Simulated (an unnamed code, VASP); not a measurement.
# Cross-check of RbCaH3 (cubic perovskite-type RbCaH3, size series) between VASP and the unnamed code

Aim: how closely do two programs agree when they are given the same cell, functional and k mesh? The structure shown is frame 202 of the unnamed code's trajectory.

Main program and level: unnamed code; plane waves, with VASP 6.6.1 beside it; single point at PBE.

## (1) Starting point

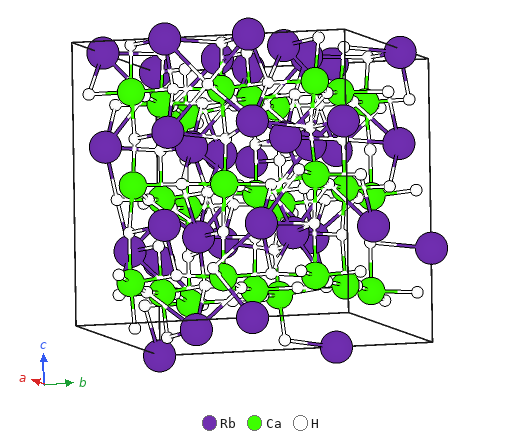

The starting structure, seen slightly off an axis (rubidium purple, calcium green, hydrogen white). Bonds to atoms that aren't drawn are left out. Some periodic images of atoms are drawn too.

The cell holds 135 atoms: 27 Rb, 27 Ca and 81 H. Cell: a = 13.641 Å, b = 13.641 Å, c = 13.641 Å, α = 90.0°, β = 90.0°, γ = 90.0°. It derives from RbCaH3 (cubic perovskite-type), repeated 3×3×3. As first built, before any earlier steps moved the atoms: cubic perovskite-type RbCaH3 (cell 4.547, 4.547, 4.547, 90, 90, 90), 3 x 3 x 3 conventional cells; every coordinate displaced by a Gaussian of 0.05 A.

## (2) the unnamed code: dynamics, PBE

The unnamed code runs on its default PAW (the set named soft_2) files.

This run makes the geometry at which the two programs are then compared.

input.yaml

```yaml
crystal:
  lattice:
    - [13.641, 0.0, 0.0]
    - [0.0, 13.641, 0.0]
    - [0.0, 0.0, 13.641]
  atoms:
    - { symbol: Rb, position: [0.007, 0.00332, 0.0009] }
    - { symbol: Ca, position: [0.16873, 0.16475, 0.17302] }
    - { symbol: H, position: [0.16411, 0.16166, 0.9957] }
    - { symbol: H, position: [0.00084, 0.16925, 0.17123] }
    - { symbol: H, position: [0.16882, 0.99443, 0.16732] }
    - { symbol: Rb, position: [0.00068, 0.99255, 0.33108] }
    - { symbol: Ca, position: [0.16139, 0.1623, 0.49943] }
    - { symbol: H, position: [0.16719, 0.16449, 0.3274] }
    - { symbol: H, position: [0.9992, 0.16916, 0.50038] }
    - { symbol: H, position: [0.15596, 0.99812, 0.50039] }
    - { symbol: Rb, position: [0.99627, 0.00195, 0.66869] }
    - { symbol: Ca, position: [0.16699, 0.17064, 0.83496] }
    - { symbol: H, position: [0.17156, 0.1688, 0.66619] }
    - { symbol: H, position: [0.99934, 0.16825, 0.84057] }
    - { symbol: H, position: [0.15841, 0.99455, 0.82801] }
    - { symbol: Rb, position: [0.0053, 0.33155, 0.00182] }
    - { symbol: Ca, position: [0.16167, 0.50073, 0.16663] }
    - { symbol: H, position: [0.16163, 0.49328, 0.00102] }
    - { symbol: H, position: [0.99669, 0.50324, 0.16833] }
    - { symbol: H, position: [0.17194, 0.33022, 0.16458] }
    - { symbol: Rb, position: [0.99699, 0.33144, 0.33347] }
    - { symbol: Ca, position: [0.16815, 0.49755, 0.50836] }
    - { symbol: H, position: [0.16972, 0.49824, 0.32863] }
    - { symbol: H, position: [0.00357, 0.50119, 0.4968] }
    - { symbol: H, position: [0.16624, 0.32652, 0.50068] }
    - { symbol: Rb, position: [0.99766, 0.33881, 0.65843] }
    - { symbol: Ca, position: [0.1696, 0.4994, 0.83203] }
    - { symbol: H, position: [0.16501, 0.50029, 0.67431] }
    - { symbol: H, position: [0.99997, 0.49801, 0.82718] }
    - { symbol: H, position: [0.16518, 0.32827, 0.83494] }
[... 99 atom lines left out ...]
    - { symbol: H, position: [0.83951, 0.66401, 0.49835] }
    - { symbol: Rb, position: [0.66535, 0.6639, 0.66644] }
    - { symbol: Ca, position: [0.83816, 0.83071, 0.82537] }
    - { symbol: H, position: [0.83327, 0.82989, 0.66605] }
    - { symbol: H, position: [0.67168, 0.83076, 0.83582] }
    - { symbol: H, position: [0.82937, 0.66398, 0.83664] }
kpoints:
  mp_grid: { grid: [1, 1, 1] }
hamiltonian:
  xc: pbe
scf:
  occupations: { method: gaussian, width: 0.05 }
output:
  forces: true
  stress: true
md:
  timestep: 0.5
  n_steps: 202
  ensemble: nvt_nose_hoover
  temperature: 300
  initial_velocities: maxwell_boltzmann
  seed: 6261
```

On the command line:

```sh
dft run input.yaml --threads 4 --pin off --max-ram 15872MiB --backend cpu --events-out ev --progress --plain --runs-dir out
```

Numbers of over 12 decimals in the logs are rounded to 6 here.

What it wrote:

```text
Warning: md: disabling space-group detection — thermal motion breaks the input geometry's symmetry, so no spatial operation reduces the k-mesh or symmetrises the density; time reversal is kept, so that k and −k are solved as one point where they differ and the mesh holds both, and exact exchange and, on two spinor components, a DFT+U term hold to it where the run has them: on two components no moment then forms, and  [...]
Warning: output.stress: scf.convergence.dr2_threshold = 1e-7 eV (the SCF's general default) is looser than the 1.08e-8 eV advised for a printed stress (1e-10 eV for each atom of the cell: 135, of which 108 are counted). What an SCF threshold leaves in a stress goes as its square root, and in the free energy as the threshold itself, and one threshold admits the most on a small cell: [figures from the program's tests c [...]
Engine: dft, aarch64-unknown-linux-gnu
Pseudopotentials: kind: paw
Pseudopotential: Rb, paw, valence charge 9, recommended cutoff 420 eV (normal), Rb.paw
Pseudopotential: Ca, paw, valence charge 10, recommended cutoff 420 eV (normal), Ca.paw
Pseudopotential: H, paw, valence charge 1, recommended cutoff 420 eV (normal), H.paw
Functional definition: PBE
  parameter kappa = 0.804
  parameter beta = 0.066725
  exchange = pbe_x(kappa = kappa, mu = beta*pi^2/3)
  correlation = pbe_c(beta = beta)
Crystal: 135 atoms, lattice volume = 2538.275 Å³
Basis set: ecut = 420 eV, 49509 PW (Γ), exchange–correlation on 192×192×192 points (8 copies of the dense FFT grid, shifted against one another)
Bands: 432, of which v1, the nominal top of the filled ones, is band 297 counted from 1 (296 counted from 0)
Symmetry: 1 space group operations
k-points: 1
Non-local potential: Rb, projectors of the file, l = 0: 3, l = 1: 2, l = 2: 2
Non-local potential: Ca, projectors of the file, l = 0: 3, l = 1: 2, l = 2: 2
Non-local potential: H, projectors of the file, l = 0: 2, l = 1: 1
PAW form: soft (Blöchl's): semilocal exchange-correlation on the pseudo side does not see the compensation charge
PAW one-centre angular grid: Rb, 110 points (default); XC on 64 Gauss nodes
PAW one-centre angular grid: Ca, 110 points (default); XC on 64 Gauss nodes
PAW one-centre angular grid: H, 110 points (default); XC on 64 Gauss nodes
Initial density: superposition of atomic densities (neutral atoms: chi_scale 0, normalization atom), corrected by the library's trained network
Initial wavefunctions: pseudopotential atomic-orbital guess
Functional: x = pbe(κ = 0.804, μ = 0.219515), c = pbe(β = 0.066725)
SCF iter   1: F=—  HF=-138609.950634 eV  |F-HF|=—  |Δ(HF+E_count)|=         —  Δρ=8.68e-4  dr2=3.17e-2  ethr=1.77e-3  ⟨swp⟩=11.0  Hψ=2594  notcnv=0  defer=6
preconditioner: auto → Resta (q_TF=auto, 2.142 Å⁻¹)  ε∞=2.6  [insulator: Δε(μ)=3.813 eV  Ē_g=10.588 eV  σ=0.050 eV  W_gap=1.00  n_scr=436 (ndim 8)  ℏωp=13.3 eV  f_vac=0.000  D(μ)=0.00/eV (n_scr^D=0)  ε∞_Penn≈2.6]
SCF iter   2: F=—  HF=-138609.964367 eV  |F-HF|=—  |Δ(HF+E_count)|=   1.37e-2  Δρ=5.21e-4  dr2=9.60e-3  ethr=5.33e-6  ⟨swp⟩=3.0  Hψ=1037  notcnv=0  defer=58
SCF iter   3: F=—  HF=-138609.965815 eV  |F-HF|=—  |Δ(HF+E_count)|=   1.45e-3  Δρ=1.54e-4  dr2=5.53e-4  ethr=1.62e-6  ⟨swp⟩=2.0  Hψ=560  notcnv=0  defer=58
SCF iter   4: F=—  HF=-138609.965799 eV  |F-HF|=—  |Δ(HF+E_count)|=   1.59e-5  Δρ=4.22e-5  dr2=5.78e-5  ethr=9.31e-8  ⟨swp⟩=2.0  Hψ=398  notcnv=0  defer=58
SCF iter   5: F=—  HF=-138609.966538 eV  |F-HF|=—  |Δ(HF+E_count)|=   7.39e-4  Δρ=1.06e-5  dr2=2.49e-6  ethr=9.73e-9  ⟨swp⟩=2.0  Hψ=560  notcnv=0  defer=58
SCF iter   6: F=—  HF=-138609.966540 eV  |F-HF|=—  |Δ(HF+E_count)|=   1.65e-6  Δρ=3.04e-6  dr2=2.14e-7  ethr=4.19e-10  ⟨swp⟩=2.0  Hψ=603  notcnv=0  defer=58
SCF iter   7: F=-138609.966540 eV  HF=-138609.966540 eV  |F-HF|=1.48e-8  |Δ(HF+E_count)|=   3.21e-7  Δρ=6.71e-7  dr2=1.03e-8  ethr=1.68e-11  ⟨swp⟩=4.0  Hψ=1076  notcnv=0
SCF 1 converged in 7 iterations: F = -138609.966540 eV  dr2 = 1.03e-8
[...]
SCF iter   6: F=-138607.397924 eV  HF=-138607.397924 eV  |F-HF|=1.10e-8  |Δ(HF+E_count)|=   1.93e-7  Δρ=6.91e-7  dr2=1.45e-8  ethr=1.68e-11  ⟨swp⟩=4.0  Hψ=1045  notcnv=0
SCF 203 converged in 6 iterations: F = -138607.397924 eV  dr2 = 1.45e-8
md step   202: t =   101.00 fs  T =   193.6 K  F+E_penalty+E_count = -138607.39792441 eV  E_kin = 3.353693 eV  conserved = -138604.76860048 eV  P_inst = 0.3501 GPa  (6 SCF iters)
SCF converged after 6 iterations
Free energy (F): -138607.397924 eV
Harris-Foulkes:  -138607.397924 eV  (|F-HF|=1.10e-8)
Internal energy: -138607.397924 eV  (E = F + TS)
E sigma→0 (E₀):  -138607.397924 eV
Fermi energy:    4.044498 eV
--- Per-component energies (eV) ---
  E_band       = -7044.033157
  E_kinetic    = 13792.891467
  E_local      = -38564.607401  (includes V_loc(G=0)·N_el)
  E_nonlocal   = 6498.101585
  E_hartree    = 11647.668006
  E_xc         = -7976.951044
  E_vxc        = -9279.918967  (∫ρ·V_xc dr)
  E_paw        = -93897.673330  (= ΣΔE_a)
  E_vpaw       = -2785.742060  (= ΣTr[D̂ρ^β])
  E_aug_tail   = -0.094375  (compensation charges beyond the density's cutoff)
  E_ewald      = -30106.732832
  E_smearing   = -0.000000  (= −TS)
  E_closure    = -0.000000  (closes the sum)
  Σ components = -138607.397924   (vs F -138607.397924, Δ=0.00e0)
--- Forces (eV/Å), atoms counted from 1 ---
  atom   1  Rb    -0.03479226    -0.10839049    -0.00339152
  atom   2  Ca    -0.06615003    -0.37812241     0.27086366
  atom   3  H     -0.00040962     0.01370106     0.30963232
  atom   4  H      0.38454251    -0.03092822    -0.11642768
  atom   5  H      0.02820545    -0.02036036    -0.00484012
  atom   6  Rb    -0.00944221    -0.12912489     0.06417414
  atom   7  Ca     0.03886281    -0.11470670     0.02613559
  atom   8  H     -0.30233293    -0.06900799     0.31539792
  atom   9  H     -0.13451813     0.06275751    -0.10491646
  atom  10  H     -0.03629552    -0.02021039    -0.14377691
  atom  11  Rb     0.17195572    -0.01779374    -0.22307230
  atom  12  Ca     0.10782885    -0.06008903     0.24035444
  atom  13  H     -0.03068435     0.09962281    -0.12986866
  atom  14  H     -0.15142210    -0.00952118     0.15820586
  atom  15  H     -0.16376541     0.41040075    -0.10120418
  atom  16  Rb     0.00203818    -0.24607290     0.13016311
  atom  17  Ca    -0.50418582     0.07754598     0.35235329
  atom  18  H     -0.11066977    -0.11919508    -0.56701140
  atom  19  H      0.18575955    -0.08389870    -0.22894276
  atom  20  H     -0.04366409     0.58463764    -0.12301392
  atom  21  Rb     0.11092178    -0.02309479    -0.18169475
  atom  22  Ca     0.35356831    -0.26539642    -0.10292142
  atom  23  H      0.07956330     0.01143478     0.03240519
  atom  24  H     -0.62260870    -0.07389078     0.04717566
[...]
atom 128  H     -0.26135665     0.19600836    -0.24172066
  atom 129  H      0.21539191     0.12583396     0.06144404
  atom 130  H     -0.02267803    -0.03503751     0.05798026
  atom 131  Rb     0.39332047    -0.02468489    -0.18740134
  atom 132  Ca     0.12054056    -0.14380473    -0.63393792
  atom 133  H     -0.06176757     0.13186406    -0.16685043
  atom 134  H     -0.04402803    -0.06320925     0.21635201
  atom 135  H     -0.12720732    -0.19420004     0.10663598
  max |Σ_I F_I| component: 3.20e-5 eV/Å
--- Stress (GPa, compression-positive) ---
        0.197046       0.020873       0.000989
        0.020873       0.245807       0.029376
        0.000989       0.029376       0.181052
  P = ⅓ Tr σ = 0.2080 GPa (2.080 kbar)
--- MD trajectory: 202 steps, t = 0.0 → 101.0 fs ---
  final state: T = 193.6 K   F+E_penalty+E_count = -138607.39792441 eV   E_kin = 3.353693 eV
  conserved energy: peak-to-peak 2.194e-3 eV (1.625e-5 eV/atom) over 101.0 fs
```

Elapsed: 36 min, on 4 threads of Arm Neoverse V2, shared host; peak memory 3.3 GiB.

In the SCF lines HF is the Harris–Foulkes energy and dr2 the Hartree energy of the density residual, in eV; the loop may stop once dr2 is under the threshold and the program's other checks hold. Hψ counts applications of the Hamiltonian.

## (3) VASP: single point, PBE

The same cell, functional, mesh and smearing now go to VASP, with its own data sets and cutoff.

Lines of VASP's logs that name or quote its potential files are left out.

INCAR

```
SYSTEM = RbCaH3
PREC = Accurate
ENCUT = 400
EDIFF = 1E-05
NELM = 200
ISMEAR = 0
SIGMA = 0.05
LREAL = Auto
ALGO = All
GGA = PE
NBANDS = 391
LORBIT = 11
LWAVE = .FALSE.
LCHARG = .FALSE.
ISIF = 2
```

POSCAR

```
RbCaH3
1.0
   13.6410000000      0.0000000000      0.0000000000
    0.0000000000     13.6410000000      0.0000000000
    0.0000000000      0.0000000000     13.6410000000
Rb Ca H
27 27 81
Direct
    0.0151748406      0.0032622242      0.9974268749
    0.0035921120      0.0024778242      0.3310534418
    0.9943259292      0.9889964079      0.6775896195
    0.9986144711      0.3397991350      0.9967524375
    0.9935268675      0.3271314420      0.3403342863
    0.9972802580      0.3461109889      0.6673557657
    0.9996187963      0.6473718936      0.9990983066
    0.9699802067      0.6757789018      0.3340077707
    0.9973682281      0.6563301811      0.6930430320
    0.3210248516      0.9952129609      0.9893336266
    0.3671871564      0.0085624221      0.3285682868
    0.3502455832      0.9943039367      0.6647020013
    0.3358331501      0.3291620849      0.9969650319
    0.3429000806      0.3409060919      0.3467047870
    0.3344256286      0.3364562715      0.6588006744
    0.3239571879      0.6528626934      0.9907704714
    0.3252767392      0.6666226816      0.3511985925
    0.3277985485      0.6628033135      0.6790851111
    0.6771570999      0.0143098013      0.9959826992
    0.6692177993      0.9950736750      0.3403636097
    0.6425921853      0.0079539623      0.6677223077
    0.6504288542      0.3340004399      0.0077413679
    0.6610292501      0.3506414486      0.3329521296
    0.6555164577      0.3275932849      0.6517703981
    0.6748552159      0.6766366102      0.9911516751
    0.6623341397      0.6970749945      0.3313466755
    0.6442342937      0.6691958068      0.6724140459
    0.1742834103      0.1662927938      0.1585807492
    0.1731764533      0.1625467341      0.4955208562
    0.1703467488      0.1613444762      0.8212227843
[... 99 atom lines left out ...]
    0.8436258339      0.8313906605      0.3388607873
    0.6600689099      0.8299978007      0.4971189795
    0.8218239132      0.6679202405      0.4861007258
    0.8364782641      0.8196099993      0.6795322924
    0.6666813283      0.8314419764      0.8181145077
    0.8408474452      0.6678176087      0.8437211348
```

KPOINTS

```
Automatic mesh
0
Gamma
1 1 1
0 0 0
```

The projector-augmented-wave data sets are Rb_sv, Ca_sv and H (PBE family, release 64).

On the command line:

```sh
export OMP_NUM_THREADS=5
mpirun -np 1 vasp_gam
```

What it wrote:

```text
[banner, memory and clock lines left out]
running    1 mpi-ranks, on    1 nodes
[...]
Offloading initialized ...    1 GPUs detected
[...]
LDA part: xc-table for (Slater+PW92), standard interpolation
 POSCAR, INCAR and KPOINTS ok, starting setup
[...]
entering main loop
       N       E                     dE             d eps       ncg     rms           ort
DAV:   1     0.606764521665E+04    0.60676E+04   -0.27614E+05   391   0.122E+03
DAV:   2     0.163201337214E+03   -0.59044E+04   -0.57011E+04   391   0.365E+02
DAV:   3    -0.401344040672E+03   -0.56455E+03   -0.56200E+03   391   0.108E+02
DAV:   4    -0.438192050959E+03   -0.36848E+02   -0.36763E+02   391   0.254E+01
DAV:   5    -0.441610484979E+03   -0.34184E+01   -0.34175E+01   391   0.608E+00
SDA:   6    -0.372693748128E+03    0.68917E+02   -0.34175E+01   391   0.813E+02   0.000E+00
 gam= 0.000 g(H,U,f)=  0.777E+02 0.362E+01 0.380E-17 ort(H,U,f) = 0.000E+00 0.000E+00 0.000E+00
 gam= 0.000 trial= 0.400  step=  0.5298 mean=  0.4000
[...]
gam= 0.420 trial= 0.557  step=  0.8171 mean=  0.5572
CGA:  19    -0.399140508224E+03   -0.20685E-03   -0.20713E-03   391   0.250E-03  -0.215E-05
 gam= 0.502 g(H,U,f)=  0.246E-03 0.427E-05 0.622E-23 ort(H,U,f) =-0.671E-05 0.456E-05 0.202E-22
 gam= 0.502 trial= 0.583  step=  0.8259 mean=  0.5831
CGA:  20    -0.399140612379E+03   -0.10415E-03   -0.10277E-03   391   0.126E-03   0.114E-04
 gam= 0.503 g(H,U,f)=  0.124E-03 0.192E-05 0.335E-23 ort(H,U,f) = 0.143E-04-0.289E-05-0.284E-22
 gam= 0.503 trial= 0.607  step=  0.7244 mean=  0.6074
CGA:  21    -0.399140660853E+03   -0.48474E-04   -0.47605E-04   391   0.471E-04   0.149E-04
 gam= 0.375 g(H,U,f)=  0.451E-04 0.201E-05 0.266E-22 ort(H,U,f) = 0.159E-04-0.109E-05-0.458E-22
 gam= 0.375 trial= 0.619  step=  0.6935 mean=  0.6191
CGA:  22    -0.399140679389E+03   -0.18536E-04   -0.18257E-04   391   0.182E-04   0.751E-05
 gam= 0.386 g(H,U,f)=  0.174E-04 0.777E-06 0.234E-22 ort(H,U,f) = 0.667E-05 0.842E-06 0.101E-22
 gam= 0.386 trial= 0.627  step=  0.7227 mean=  0.6266
CGA:  23    -0.399140687190E+03   -0.78010E-05   -0.76217E-05   391   0.716E-05   0.373E-05
 gam= 0.394 g(H,U,f)=  0.698E-05 0.176E-06 0.627E-23 ort(H,U,f) = 0.330E-05 0.435E-06 0.153E-22
 gam= 0.394 trial= 0.636  step=  0.7170 mean=  0.6362
 final diagonalization occupied
   1 F= -.39914069E+03 E0= -.39914069E+03  d E =-.792816E-19
```

OUTCAR, selected parts (step 3):

```text
  FREE ENERGIE OF THE ION-ELECTRON SYSTEM (eV)
  ---------------------------------------------------
  free  energy   TOTEN  =      -399.1406871898 eV

  energy  without entropy=     -399.1406871898  energy(sigma->0) =     -399.14068719
```

The run ends at a pressure of 0.03 GPa, with forces up to 1.0 eV/Å.

## (4) Side by side

Known differences besides the PAW data sets themselves: the cutoff is 420 eV in the unnamed code and 400 eV in VASP (PREC = Accurate, projectors in real space); VASP leaves aspherical gradient terms in its spheres out (LASPH is not set), the unnamed code keeps them. Total energies have different zeros and are not compared.

Forces on 10 of the 135 atoms, picked by the larger force of the two programs (eV/Å; atoms numbered as in POSCAR):

| atom | unnamed code x, y, z | VASP x, y, z |
| --- | --- | --- |
| Ca36 | -0.530, 0.188, -0.445 | -0.536, 0.182, -0.450 |
| Ca39 | -0.278, -0.563, 0.473 | -0.281, -0.574, 0.476 |
| Ca40 | -0.297, -0.295, 0.586 | -0.306, -0.301, 0.593 |
| Ca41 | -0.468, -0.061, 0.880 | -0.475, -0.061, 0.890 |
| Ca46 | -0.138, 0.569, 0.442 | -0.141, 0.572, 0.445 |
| Ca54 | 0.120, -0.144, -0.634 | 0.124, -0.144, -0.639 |
| H70 | 0.111, -0.072, 0.889 | 0.111, -0.071, 0.898 |
| H94 | -0.136, -0.060, -0.689 | -0.136, -0.060, -0.701 |
| H99 | -0.058, 0.940, -0.011 | -0.059, 0.953, -0.011 |
| H119 | 0.658, -0.165, 0.037 | 0.670, -0.165, 0.036 |

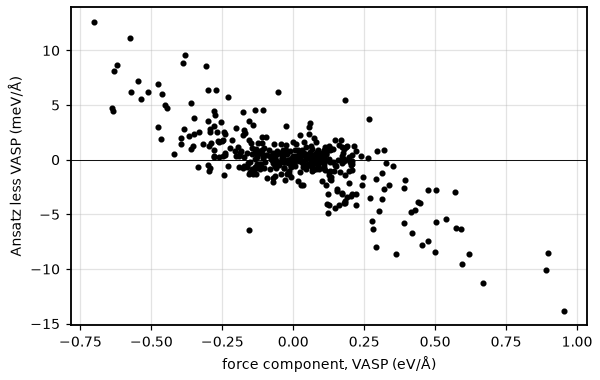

Difference of the force components against their size.

The forces differ by 2.9 meV/Å r.m.s., which is 1.2 % of the r.m.s. force of 0.24 eV/Å (both taken over all components).

## (5) Outcome

| Quantity | Value |
| --- | --- |
| r.m.s. force difference (single point, PBE) | 1.2 % of the r.m.s. force |

**Reading.** The r.m.s. force difference is 1.2 % of the r.m.s. force (single point, PBE), within the 3 % picked in this series as the mark of a large difference. How closely two codes agree says nothing of how well the functional describes the real material.

[Lines on the potential files, build, host, timing and source positions are cut from VASP's logs without a mark.]

[Logs are printed without paths, hosts, clocks, repeated set-up lines and the standing remarks that a program may print on its own settings, such as how far it seeks lower states.]

[Hosts, paths, dates, database ids (printed as entryN), source tags and the programs' standing remarks are cut or masked in the printed files.]
